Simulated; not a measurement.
## Run report: RhSe2, field-gradient calculation

The run: field-gradient calculation of RhSe2 (Pa-3, 12 atoms in the cell). Method and program: DFT, PBE, plane waves, PAW, no spin polarisation.

The structure derives from an entry of the Crystallography Open Database. Figures and captions count atoms from 1; the log counts them from 0 in places.

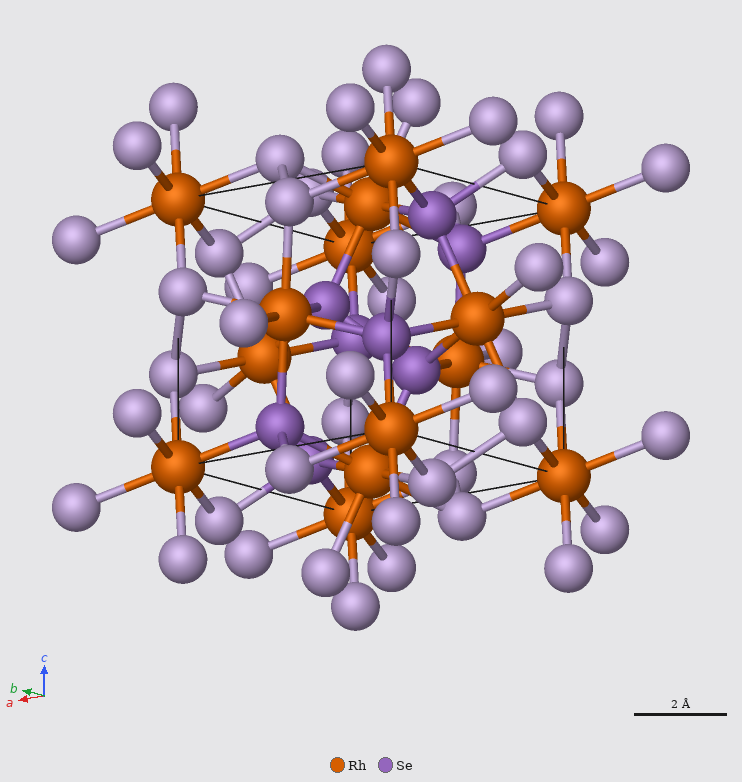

Fig. 1: The input geometry (ball-and-stick view of the cell of the calculation, seen at an oblique angle; neighbours outside the cell are drawn fainter).

Results in brief

- outcome: converged
- space group (tolerance 0.01 Å): Pa-3 (205)
- electrons treated: 196
- free energy: −69368.6254 eV
- Fermi energy: 15.130 eV
- pressure: 7.58 GPa
- field gradient V_zz (10²¹ V/m²): Rh −1.87, Rh −1.87, Rh −1.87, Rh −1.87, Se 20.31, Se 20.31, Se 20.31, Se 20.31 (the first 8 of 12 sites)
- largest force (length of the vector), held atoms and coordinates included: 0.612 eV/Å
- hardware: 1 thread of Intel Xeon (Granite Rapids), 64 GiB of memory available, shared host
- wall time: 36 s
- peak memory: 0.7 GiB

Remarks

Settings chosen away from the usual ones: scf.eigensolver.kind = "davidson", basis.precision = "f64". The program warns: the field gradients leave out spin–orbit coupling. The cell is under a pressure of 7.6 GPa at this level, so it is not at its equilibrium volume.

The input
```yaml
crystal:
  lattice:
    - [5.982, 0.0, 0.0]
    - [0.0, 5.982, 0.0]
    - [0.0, 0.0, 5.982]
  atoms:
    - { symbol: Rh, position: [0.0, 0.0, 0.0] }
    - { symbol: Rh, position: [0.5, 0.0, 0.5] }
    - { symbol: Rh, position: [0.5, 0.5, 0.0] }
    - { symbol: Rh, position: [0.0, 0.5, 0.5] }
    - { symbol: Se, position: [0.3827, 0.3827, 0.3827] }
    - { symbol: Se, position: [0.1173, 0.6173, 0.8827] }
    - { symbol: Se, position: [0.8827, 0.1173, 0.6173] }
    - { symbol: Se, position: [0.6173, 0.8827, 0.1173] }
    - { symbol: Se, position: [0.6173, 0.6173, 0.6173] }
    - { symbol: Se, position: [0.8827, 0.3827, 0.1173] }
    - { symbol: Se, position: [0.1173, 0.8827, 0.3827] }
    - { symbol: Se, position: [0.3827, 0.1173, 0.8827] }
kpoints:
  mp_grid: { grid: [6, 6, 6] }
scf:
  occupations: { method: fermi_dirac, width: 0.05 }
  eigensolver: { kind: davidson }
hamiltonian:
  xc: pbe
  pseudopotentials: { kind: paw, frozen_core: stored }
output:
  forces: true
  stress: true
  populations: true
  efg: {}
basis:
  precision: f64
```

Launch command:
```bash
dft run input.yaml --threads 1 --pin off --max-ram 3072MiB --backend cpu --events-out ev --progress --plain --runs-dir out
```

Output
```
Rh: output.efg is read without spin–orbit coupling, which moves field gradients at and beside such atoms by some per cent and up to a factor of two; PAW files take it under magnetization.noncollinear and magnetization.spin_orbit
Engine: dft, x86_64-unknown-linux-gnu
Pseudopotentials: kind: paw
Pseudopotential: Rh, paw, valence charge 17, recommended cutoff 420 eV (normal), Rh.paw
Pseudopotential: Se, paw, valence charge 16, recommended cutoff 420 eV (normal), Se.paw
Functional definition: PBE
  parameter kappa = 0.804
  parameter beta = 0.06672455060314922
  exchange = pbe_x(kappa = kappa, mu = beta*pi^2/3)
  correlation = pbe_c(beta = beta)
Crystal: 12 atoms, lattice volume = 214.062 Å³
Basis set: ecut = 420 eV, 4139 PW (Γ), exchange–correlation on 80×80×80 points (8 copies of the dense FFT grid, shifted against one another)
Bands: 118, of which v1, the nominal top of the filled ones, is band 98 counted from 1 (97 counted from 0)
Symmetry: 24 space group operations
Space group: Pa-3 (ITA 205), of the structure as read, at distance tolerance 6.0e-5 Å
k-points: 24 of 216
Non-local potential: Rh, projectors of the file, l = 0: 3, l = 1: 2, l = 2: 2, l = 3: 1
Non-local potential: Se, projectors of the file, l = 0: 2, l = 1: 2, l = 2: 3, l = 3: 1
PAW form: soft (Blöchl's): semilocal exchange-correlation on the pseudo side does not see the compensation charge
PAW one-centre angular grid: Rh, 590 points (default); XC on 64 Gauss nodes
PAW one-centre angular grid: Se, 590 points (default); XC on 64 Gauss nodes
Initial density: superposition of atomic densities (neutral atoms: chi_scale 0, normalization atom), corrected by the library's trained network
Initial wavefunctions: pseudopotential atomic-orbital guess
Functional: x = pbe(κ = 0.804, μ = 0.2195149727645171), c = pbe(β = 0.06672455060314922)
SCF iter   1: F=—  HF=-69368.622318 eV  |F-HF|=—  |Δ(HF+E_count)|=         —  Δρ=3.10e-3  dr2=5.52e-3  ethr=1.77e-3  ⟨swp⟩=7.5  Hψ=11299  notcnv=0
preconditioner: auto → Kerker (q_TF=auto, 2.689 Å⁻¹)  [metal: Δε(μ)=0.003 eV  Ē_g=9.760 eV  σ=0.050 eV  W_gap=0.02  n_scr=80 (ndim 8)  ℏωp=23.3 eV  f_vac=0.000  D(μ)=7.78/eV (n_scr^D=56)]
SCF iter   2: F=—  HF=-69368.624597 eV  |F-HF|=—  |Δ(HF+E_count)|=   2.28e-3  Δρ=1.69e-3  dr2=1.91e-3  ethr=2.82e-6  ⟨swp⟩=3.2  Hψ=6530  notcnv=0  defer=1
iter 3 solved again at ethr=5.49e-8 eV; its pass at ethr=9.72e-7 eV (dr2=1.08e-4 eV) is discarded
SCF iter   3: F=—  HF=-69368.625627 eV  |F-HF|=—  |Δ(HF+E_count)|=   1.03e-3  Δρ=2.30e-4  dr2=1.08e-4  ethr=5.49e-8  ⟨swp⟩=4.0  Hψ=12366  notcnv=0  defer=1
SCF iter   4: F=—  HF=-69368.625644 eV  |F-HF|=—  |Δ(HF+E_count)|=   1.75e-5  Δρ=1.14e-4  dr2=3.12e-5  ethr=5.49e-8  ⟨swp⟩=3.0  Hψ=6886  notcnv=0  defer=1
SCF iter   5: F=—  HF=-69368.625381 eV  |F-HF|=—  |Δ(HF+E_count)|=   2.63e-4  Δρ=3.88e-5  dr2=3.92e-6  ethr=1.59e-8  ⟨swp⟩=3.0  Hψ=5617  notcnv=0  defer=1
SCF iter   6: F=—  HF=-69368.625383 eV  |F-HF|=—  |Δ(HF+E_count)|=   1.55e-6  Δρ=1.20e-5  dr2=2.28e-7  ethr=2.00e-9  ⟨swp⟩=3.0  Hψ=6157  notcnv=0  defer=1
SCF iter   7: F=-69368.625383 eV  HF=-69368.625383 eV  |F-HF|=5.01e-9  |Δ(HF+E_count)|=   1.54e-7  Δρ=3.10e-6  dr2=1.88e-8  ethr=1.16e-10  ⟨swp⟩=4.0  Hψ=6879  notcnv=0  defer=1
SCF 1 converged in 7 iterations: F = -69368.625383 eV  dr2 = 1.88e-8
  Residual-converged pass: ⟨swp⟩=3.0  Hψ=5714  notcnv=0  max |occ|·‖R‖ = 6.6e-6 eV (tolerance 6.7e-6 eV)  dr2=1.94e-8  dr2_onsite=2.71e-9  max |Δocc| = 3.9e-10
  greatest PAW one-centre occupation: 1.000 electrons in one spin orbital (limit 2), on the Se atom at site 8 (counted from 0), in its partial waves of l = 2
SCF converged after 7 iterations
Free energy (F): -69368.625383 eV
Harris-Foulkes:  -69368.625383 eV  (|F-HF|=5.01e-9)
Internal energy: -69368.562172 eV  (E = F + TS)
E sigma→0 (E₀):  -69368.593777 eV
Entropy (-TS):   -0.063210 eV (-5.268 meV/atom)
Fermi energy:    15.129634 eV
--- Per-component energies (eV) ---
  E_band       = -3245.677212
  E_kinetic    = 3257.223481
  E_local      = -24419.906637  (includes V_loc(G=0)·N_el)
  E_nonlocal   = -3327.924608
  E_hartree    = 11253.987567
  E_xc         = -1726.544526
  E_vxc        = -1907.510617  (∫ρ·V_xc dr)
  E_paw        = -29651.276291  (= ΣΔE_a)
  E_vpaw       = 644.480632  (= ΣTr[D̂ρ^β])
  E_aug_tail   = -0.001223  (compensation charges beyond the density's cutoff)
  E_ewald      = -24754.119936
  E_smearing   = -0.063210  (= −TS)
  E_closure    = 0.000000  (closes the sum)
  Σ components = -69368.625383   (vs F -69368.625383, Δ=0.00e0)
--- Forces (eV/Å), atoms counted from 1 ---
  atom   1  Rh     0.00000000    -0.00000000     0.00000000
  atom   2  Rh     0.00000000    -0.00000000     0.00000000
  atom   3  Rh    -0.00000000    -0.00000000     0.00000000
  atom   4  Rh     0.00000000    -0.00000000     0.00000000
  atom   5  Se    -0.35308654    -0.35308654    -0.35308654
  atom   6  Se     0.35308654     0.35308654    -0.35308654
  atom   7  Se    -0.35308654     0.35308654     0.35308654
  atom   8  Se     0.35308654    -0.35308654     0.35308654
  atom   9  Se     0.35308654     0.35308654     0.35308654
  atom  10  Se    -0.35308654    -0.35308654     0.35308654
  atom  11  Se     0.35308654    -0.35308654    -0.35308654
  atom  12  Se    -0.35308654     0.35308654    -0.35308654
  max |Σ_I F_I| component: 5.00e-16 eV/Å
--- Stress (GPa, compression-positive) ---
        7.576500      -0.000000       0.000000
       -0.000000       7.576500       0.000000
        0.000000       0.000000       7.576500
  P = ⅓ Tr σ = 7.5765 GPa (75.765 kbar)
--- PAW observables at the nuclei: V_zz in 10²¹ V/m², potentials from the cell's mean, atoms counted from 1 ---
  atom   1  Rh V_zz =    -1.871657   η = 0.0000   by run symmetry: allowed
            electrostatic potential = -7021.156364 V   contact ρ = none
  atom   2  Rh V_zz =    -1.871657   η = 0.0000   by run symmetry: allowed
            electrostatic potential = -7021.156364 V   contact ρ = none
  atom   3  Rh V_zz =    -1.871657   η = 0.0000   by run symmetry: allowed
            electrostatic potential = -7021.156364 V   contact ρ = none
  atom   4  Rh V_zz =    -1.871657   η = 0.0000   by run symmetry: allowed
            electrostatic potential = -7021.156364 V   contact ρ = none
  atom   5  Se V_zz =   +20.308224   η = 0.0000   by run symmetry: allowed
            electrostatic potential = -4715.302595 V   contact ρ = none
  atom   6  Se V_zz =   +20.308224   η = 0.0000   by run symmetry: allowed
            electrostatic potential = -4715.302595 V   contact ρ = none
  atom   7  Se V_zz =   +20.308224   η = 0.0000   by run symmetry: allowed
            electrostatic potential = -4715.302595 V   contact ρ = none
  atom   8  Se V_zz =   +20.308224   η = 0.0000   by run symmetry: allowed
            electrostatic potential = -4715.302595 V   contact ρ = none
  atom   9  Se V_zz =   +20.308224   η = 0.0000   by run symmetry: allowed
            electrostatic potential = -4715.302595 V   contact ρ = none
  atom  10  Se V_zz =   +20.308224   η = 0.0000   by run symmetry: allowed
            electrostatic potential = -4715.302595 V   contact ρ = none
  atom  11  Se V_zz =   +20.308224   η = 0.0000   by run symmetry: allowed
            electrostatic potential = -4715.302595 V   contact ρ = none
  atom  12  Se V_zz =   +20.308224   η = 0.0000   by run symmetry: allowed
            electrostatic potential = -4715.302595 V   contact ρ = none
--- Band table (eV; the first three rows and the last of 24) ---
  k-point 0: bands = ["-63.9059", "-63.9057", "-63.9057", "-63.9057", "-34.2421", "-34.2421", "-34.2421", "-34.2411", "-34.1875", "-34.1875", "-34.1875", "-34.1867", "-34.1867", "-34.1859", "-34.1859", "-34.1859", "-34.1824", "-34.1812", "-34.1812", "-34.1812", "-34.1676", "-34.1676", "-34.1675", "-34.1675", "-34.1675", "-34.1669", "-34.1669", "-34.1669", "-34.0925", "-34.0925", "-34.0925", "-34.0902", "-34.0902", "-34.0892", "-34.0892", "-34.0892", "-34.0887", "-34.0887", "-34.0887", "-34.0883", "-34.0883", "-34.0883", "-34.0879", "-34.0879", "-31.8860", "-31.8860", "-31.8860", "-31.8810", "-31.8810", "-31.8797", "-31.8797", "-31.8797", "-31.7592", "-31.7561", "-31.7561", "-31.7561", "-1.7190", "-0.2858", "-0.2858", "-0.2858", "1.6890", "1.6890", "1.6890", "2.5593", "7.8394", "7.8394", "7.8394", "9.0974", "9.0974", "9.0974", "9.2652", "9.2652", "9.2652", "9.8025", "9.8025", "9.9314", "9.9314", "10.0378", "10.0378", "10.0378", "10.1236", "11.9469", "11.9469", "11.9469", "11.9783", "11.9783", "11.9783", "12.3668", "12.3668", "12.4916", "12.4916", "12.4916", "12.7156", "12.7156", "12.7156", "12.7296", "14.5303", "14.8389", "14.8389", "14.8389", "16.5011", "16.5011", "16.5011", "17.3467", "17.3467", "17.3467", "17.9560", "17.9560", "20.0926", "20.8616", "20.8616", "20.8616", "22.2504", "22.2504", "22.2504", "22.5931", "22.5931", "22.5931"]
  k-point 1: bands = ["-63.9059", "-63.9057", "-63.9057", "-63.9057", "-34.2423", "-34.2422", "-34.2422", "-34.2413", "-34.1874", "-34.1874", "-34.1872", "-34.1868", "-34.1866", "-34.1859", "-34.1859", "-34.1858", "-34.1822", "-34.1812", "-34.1811", "-34.1811", "-34.1677", "-34.1676", "-34.1675", "-34.1675", "-34.1675", "-34.1670", "-34.1670", "-34.1669", "-34.0925", "-34.0923", "-34.0923", "-34.0907", "-34.0902", "-34.0897", "-34.0892", "-34.0891", "-34.0891", "-34.0890", "-34.0885", "-34.0880", "-34.0880", "-34.0880", "-34.0880", "-34.0877", "-31.8857", "-31.8857", "-31.8857", "-31.8813", "-31.8809", "-31.8800", "-31.8799", "-31.8797", "-31.7590", "-31.7563", "-31.7561", "-31.7561", "-1.6374", "-0.3968", "-0.2611", "-0.2583", "1.6781", "1.6891", "1.7025", "2.4458", "7.8481", "7.8667", "7.9272", "8.7079", "8.8956", "9.0035", "9.1222", "9.2871", "9.4355", "9.6971", "9.7307", "9.8759", "9.9059", "10.0728", "10.2619", "10.5085", "10.5884", "11.4324", "11.4398", "12.0458", "12.1548", "12.2176", "12.3033", "12.4096", "12.4323", "12.4918", "12.4928", "12.5312", "12.7149", "12.7538", "12.8487", "12.9125", "14.6127", "14.7831", "14.8627", "15.0380", "16.2104", "16.3797", "16.5181", "17.2775", "17.2843", "17.3098", "17.3228", "17.8802", "20.2365", "20.7081", "21.0482", "21.3215", "21.3661", "21.7673", "22.0544", "22.2158", "22.3373", "22.6939"]
  k-point 2: bands = ["-63.9058", "-63.9057", "-63.9057", "-63.9057", "-34.2426", "-34.2426", "-34.2423", "-34.2418", "-34.1873", "-34.1871", "-34.1869", "-34.1867", "-34.1862", "-34.1861", "-34.1859", "-34.1857", "-34.1816", "-34.1811", "-34.1809", "-34.1808", "-34.1678", "-34.1678", "-34.1677", "-34.1676", "-34.1675", "-34.1672", "-34.1671", "-34.1670", "-34.0923", "-34.0917", "-34.0917", "-34.0914", "-34.0903", "-34.0902", "-34.0899", "-34.0899", "-34.0890", "-34.0888", "-34.0885", "-34.0883", "-34.0878", "-34.0876", "-34.0876", "-34.0875", "-31.8849", "-31.8849", "-31.8847", "-31.8822", "-31.8807", "-31.8807", "-31.8806", "-31.8800", "-31.7585", "-31.7569", "-31.7562", "-31.7562", "-1.4051", "-0.6905", "-0.2076", "-0.2022", "1.6687", "1.6860", "1.7653", "2.1839", "7.7947", "7.8379", "7.9850", "8.4617", "8.4663", "8.8867", "9.3525", "9.4102", "9.5315", "9.5900", "9.6684", "9.8173", "10.1219", "10.1705", "10.6150", "10.7446", "10.9668", "11.0808", "11.4674", "11.7101", "12.1644", "12.1895", "12.3936", "12.4462", "12.4828", "12.5462", "12.5759", "12.7372", "12.8501", "12.9364", "13.0923", "13.1580", "14.7450", "14.9360", "15.1317", "15.5211", "15.9917", "16.1598", "16.1770", "16.4885", "16.9289", "16.9776", "17.3333", "17.6605", "20.1740", "20.2022", "20.5602", "20.7096", "21.0469", "21.5390", "22.1106", "22.2246", "22.8620", "23.0253"]
  k-point 23: bands = ["-63.9058", "-63.9058", "-63.9058", "-63.9058", "-34.2437", "-34.2437", "-34.2437", "-34.2437", "-34.1866", "-34.1866", "-34.1866", "-34.1866", "-34.1851", "-34.1851", "-34.1851", "-34.1851", "-34.1796", "-34.1796", "-34.1796", "-34.1796", "-34.1682", "-34.1682", "-34.1682", "-34.1682", "-34.1681", "-34.1681", "-34.1681", "-34.1681", "-34.0928", "-34.0928", "-34.0928", "-34.0928", "-34.0917", "-34.0917", "-34.0917", "-34.0917", "-34.0871", "-34.0871", "-34.0871", "-34.0871", "-34.0865", "-34.0865", "-34.0865", "-34.0865", "-31.8855", "-31.8855", "-31.8855", "-31.8855", "-31.8793", "-31.8793", "-31.8793", "-31.8793", "-31.7569", "-31.7569", "-31.7569", "-31.7569", "-0.3929", "-0.3929", "-0.3929", "-0.3929", "1.3433", "1.3433", "1.3433", "1.3433", "7.8826", "7.8826", "7.8826", "7.8826", "9.1902", "9.1902", "9.1902", "9.1902", "9.4412", "9.4412", "9.4412", "9.4412", "11.8522", "11.8522", "11.8522", "11.8522", "11.9406", "11.9406", "11.9406", "11.9406", "12.0930", "12.0930", "12.0930", "12.0930", "12.3585", "12.3585", "12.3585", "12.3585", "12.4580", "12.4580", "12.4580", "12.4580", "14.5182", "14.5182", "14.5182", "14.5182", "16.4589", "16.4589", "16.4589", "16.4589", "16.9950", "16.9950", "16.9950", "16.9950", "20.6280", "20.6280", "20.6280", "20.6280", "21.4117", "21.4117", "21.4117", "21.4117", "22.7515", "22.7515"]
--- Löwdin populations: 12 sites ---
  site symbol       q [e]
     0     Rh     16.8205
     1     Rh     16.8205
     2     Rh     16.8205
     3     Rh     16.8205
     4     Se     15.9838
     5     Se     15.9838
     6     Se     15.9838
     7     Se     15.9838
     8     Se     15.9838
     9     Se     15.9838
    10     Se     15.9838
    11     Se     15.9838
  spilling = 0.004324 (of n_electrons = 196.000000)
```

File populations.tsv
```
# site	symbol	l	j	q
# orbitals = lowdin
# n_electrons = 196.000000
# spilling = 0.004324
0	Rh	0_4S	-	1.992797
0	Rh	0_5S	-	0.539165
0	Rh	1_4P	-	5.995847
0	Rh	2_4D	-	8.292716
1	Rh	0_4S	-	1.992797
1	Rh	0_5S	-	0.539165
1	Rh	1_4P	-	5.995847
1	Rh	2_4D	-	8.292716
2	Rh	0_4S	-	1.992797
2	Rh	0_5S	-	0.539165
2	Rh	1_4P	-	5.995847
2	Rh	2_4D	-	8.292716
3	Rh	0_4S	-	1.992797
3	Rh	0_5S	-	0.539165
3	Rh	1_4P	-	5.995847
3	Rh	2_4D	-	8.292716
4	Se	0_4S	-	1.840590
4	Se	1_4P	-	4.143375
4	Se	2_3D	-	9.999836
5	Se	0_4S	-	1.840590
5	Se	1_4P	-	4.143375
5	Se	2_3D	-	9.999836
6	Se	0_4S	-	1.840590
6	Se	1_4P	-	4.143375
6	Se	2_3D	-	9.999836
7	Se	0_4S	-	1.840590
7	Se	1_4P	-	4.143375
7	Se	2_3D	-	9.999836
8	Se	0_4S	-	1.840590
8	Se	1_4P	-	4.143375
8	Se	2_3D	-	9.999836
9	Se	0_4S	-	1.840590
9	Se	1_4P	-	4.143375
9	Se	2_3D	-	9.999836
10	Se	0_4S	-	1.840590
10	Se	1_4P	-	4.143375
10	Se	2_3D	-	9.999836
11	Se	0_4S	-	1.840590
11	Se	1_4P	-	4.143375
11	Se	2_3D	-	9.999836
```

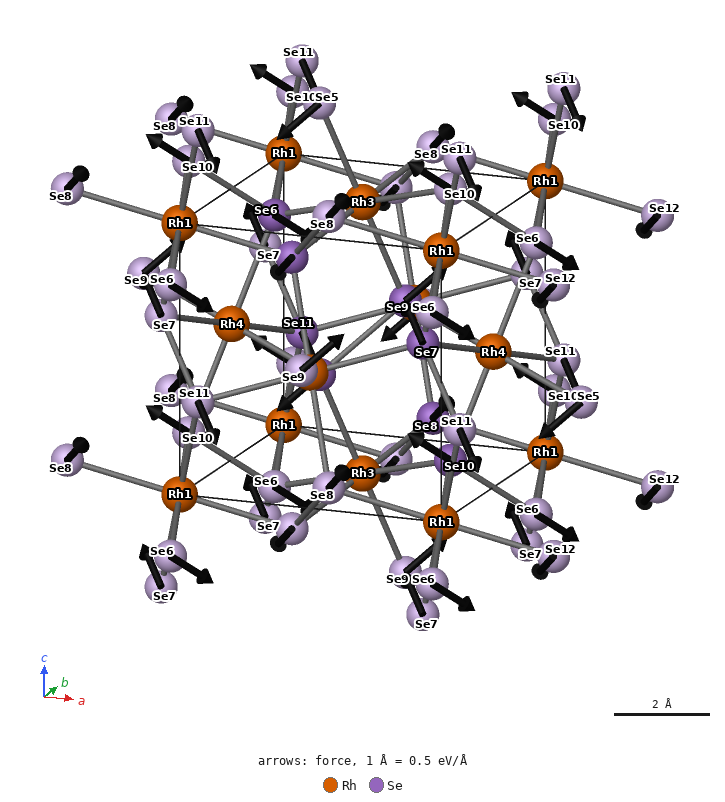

Fig. 2: Forces on the atoms as black arrows (ball-and-stick view of the cell of the calculation, seen slightly off an axis; neighbours outside the cell are drawn fainter; atoms are numbered from 1 in the order of the input). The largest act on all 8 Se atoms (0.61 eV/Å). The geometry is not a stationary point of this energy.
